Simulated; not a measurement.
# The cluster Tl₂H₂: single points with varied inputs

How do the results and run time of the cluster Tl₂H₂ respond when the settings are drawn wide?

Method: the settings change from run to run; program: unnamed code, Gaussian basis.

1 further run of the same task is left out (set aside as unsound or not needed). Runs told in other sessions of the task aren't counted.

## 1. The geometry

The geometry comes from an earlier relaxation with PBE0-D4 in a triple-zeta def2 set; it is a stationary point. Tl takes a core potential in def2 sets; no spin-orbit term is included.

4 atoms, charge 0, spin multiplicity 1.

Atoms are counted from 1 here; the program's logs count them from 0.

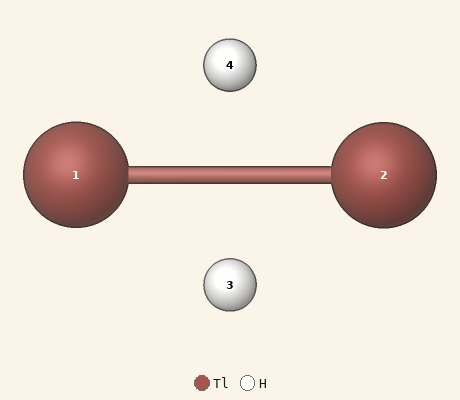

The structure; thallium brown, hydrogen white; atoms are numbered from 1 in the order of the file.

## 2. BLYP/def2-mTZVPP

This run has coordinates scaled by 1.25, a grid of angular degree 11, D3(BJ) with three-body dispersion.

File in.yaml:

```yaml
crystal:
  periodic: [false, false, false]
  atoms:
    - {symbol: Tl, position_ang: [-0.276478, 0.281977, -0.105825]}
    - {symbol: Tl, position_ang: [1.691635, -0.051209, -3.921751]}
    - {symbol: H, position_ang: [-0.062760, -1.192232, -2.297001]}
    - {symbol: H, position_ang: [1.476978, 1.424214, -1.731298]}
basis:
  gaussian: {orbitals: def2-mTZVPP, final_grid: {core_spheres: 5, valence_spheres: 4, degree: 11}}
hamiltonian: {xc: {name: BLYP}, dispersion: d3bjatm}
scf: {omitted_lower_state_checks: [starts]}
```

The run is started by

```console
$ dft run in.yaml --threads 4 --pin off --events-out ev --progress --plain --max-ram 3916MiB
```

What it wrote:

```text
Functional definition: BLYP
  name "BLYP"
  cite "Becke, Phys. Rev. A 38, 3098 (1988) doi:10.1103/PhysRevA.38.3098"
  cite "Lee, Yang & Parr, Phys. Rev. B 37, 785 (1988) doi:10.1103/PhysRevB.37.785"
  parameter beta = 0.0042
  parameter a = 0.04918
  parameter b = 0.132
  parameter c = 0.2533
  parameter d = 0.349
  exchange = b88_x(beta = beta)
  correlation = lyp_c(a = a, b = b, c = c, d = d)
these checks for a lower state are left out or cut short: starts
838 factors; their error is unknown
mean field evaluation 1: about -9417.0472 eV, gradient 2.0e1 eV
mean field evaluation 2: about -9409.6726 eV, gradient 3.5e1 eV
mean field evaluation 4: about -9419.4746 eV, gradient 1.5e0 eV
mean field evaluation 8: about -9419.4977 eV, gradient 3.9e-2 eV
mean field evaluation 16: about -9419.4978 eV, gradient 3.9e-6 eV
mean field -9419.49775427 eV, -346.1601577045 hartree, gradient 3.9e-6 eV, S^2 0.000000; 0 other end points of the search recorded, 0 dependent functions left out
reference -9419.49804770 eV, -346.1601684878 hartree; 22, 22 occupied and 60, 60 virtual orbitals, 838 factors
Total energy: -9419.79255467 eV, -346.1709914195 hartree
Checks for a lower state left out: starts
```

Run time: 0.25 s. Hardware: 4 threads of Arm Neoverse V2, shared host.

## 3. HSE06/def2-mTZVP

Options: charge -1, multiplicity 2.

File in.yaml:

```yaml
crystal:
  periodic: [false, false, false]
  atoms:
    - {symbol: Tl, position_ang: [-0.221182, 0.225582, -0.084660]}
    - {symbol: Tl, position_ang: [1.353308, -0.040967, -3.137401]}
    - {symbol: H, position_ang: [-0.050208, -0.953786, -1.837601]}
    - {symbol: H, position_ang: [1.181582, 1.139372, -1.385038]}
basis:
  gaussian: {orbitals: def2-mTZVP}
total_charge: -1
magnetization: {spin_polarized: true, initial_magnetization: 1}
hamiltonian: {xc: {name: HSE06}}
scf: {omitted_lower_state_checks: [starts]}
```

Same command.

What it wrote, shortened:

```text
Functional definition: HSE06
  name "HSE06"
  cite "Heyd, Scuseria & Ernzerhof, J. Chem. Phys. 118, 8207 (2003) doi:10.1063/1.1564060"
  cite "Krukau, Vydrov, Izmaylov & Scuseria, J. Chem. Phys. 125, 224106 (2006) doi:10.1063/1.2404663"
  cite "Heyd & Scuseria, J. Chem. Phys. 120, 7274 (2004) doi:10.1063/1.1668634"
  cite "Ernzerhof & Perdew, J. Chem. Phys. 109, 3313 (1998) doi:10.1063/1.476928"
  cite "Perdew, Burke & Ernzerhof, Phys. Rev. Lett. 77, 3865 (1996) doi:10.1103/PhysRevLett.77.3865"
  parent pbe
[...]
  # The whole range is PBE's own exchange, as in plane waves. The composition of these papers is wPBEh.
[...]
958 factors; integrals over basis functions are off by at most 1.8e-4 eV
89 factors; integrals over basis functions are off by at most 8.7e-7 eV
[...]
mean field -9421.79794629 eV, -346.2446882020 hartree, gradient 6.7e-5 eV, S^2 0.751590; 0 other end points of the search recorded, 0 dependent functions left out
reference -9421.79798314 eV, -346.2446895563 hartree; 23, 22 occupied and 55, 56 virtual orbitals, 958 factors
Total energy: -9421.79798314 eV, -346.2446895563 hartree
Checks for a lower state left out: starts
```

It took 1.3 s on 4 threads of Arm Neoverse V2, shared host.

⟨S²⟩ 0.752.

## 4. PBE0/def2-TZVPP

Set apart from the defaults: D3(BJ) dispersion.

Changes to in.yaml since step 3:

```diff
@@ -8,6 +8,3 @@
 basis:
-  gaussian: {orbitals: def2-mTZVP}
-total_charge: -1
-magnetization: {spin_polarized: true, initial_magnetization: 1}
-hamiltonian: {xc: {name: HSE06}}
-scf: {omitted_lower_state_checks: [starts]}
+  gaussian: {orbitals: def2-TZVPP}
+hamiltonian: {xc: {name: PBE0}, dispersion: d3bj}
```

Launched as before.

What it wrote:

```text
Functional definition: PBE0
  name "PBE0"
  cite "Adamo & Barone, J. Chem. Phys. 110, 6158 (1999) doi:10.1063/1.478522"
  cite "Perdew, Burke & Ernzerhof, Phys. Rev. Lett. 77, 3865 (1996) doi:10.1103/PhysRevLett.77.3865"
  parent pbe
  parameter a = 0.25
  parameter kappa = 0.804
  parameter beta = 0.06672455060314922
  exchange = (1 - a)*pbe_x(kappa = kappa, mu = beta*pi^2/3) + a*exact_x
  correlation = pbe_c(beta = beta)
1036 factors; their error is unknown
mean field evaluation 1: about -9419.9525 eV, gradient 1.8e1 eV
mean field evaluation 2: about -9419.8676 eV, gradient 2.5e1 eV
mean field evaluation 4: about -9421.2369 eV, gradient 3.7e-1 eV
mean field evaluation 8: about -9421.3416 eV, gradient 1.9e-1 eV
mean field -9421.34168709 eV, -346.2279209856 hartree, gradient 4.1e-5 eV, S^2 0.000000; 0 other end points of the search recorded, 0 dependent functions left out
reference -9421.34172377 eV, -346.2279223336 hartree; 22, 22 occupied and 106, 106 virtual orbitals, 1036 factors
Total energy: -9421.41413313 eV, -346.2305833286 hartree
```

It took 0.8 s on 4 threads of Arm Neoverse V2, shared host.

## 5. The runs in one table

```tsv
level	charge	multiplicity	geometry	functions	energy (eV)	time
BLYP/def2-mTZVPP	0	1	scaled	82	-9419.793	0.25 s
HSE06/def2-mTZVP	-1	2	relaxed	78	-9421.798	1.3 s
PBE0/def2-TZVPP	0	1	relaxed	128	-9421.414	0.8 s
```

## 6. Summary of results

| quantity | value |
| --- | --- |
| runs | 3 |
| quickest | BLYP/def2-mTZVPP, 0.25 s |
| slowest | HSE06/def2-mTZVP, 1.3 s |

In words: The runs differ in state or geometry as well as level, so their energies can't be set against each other. HSE06/def2-mTZVP took 5 times as long as BLYP/def2-mTZVPP. The jobs differ in tasks and options as well as level.
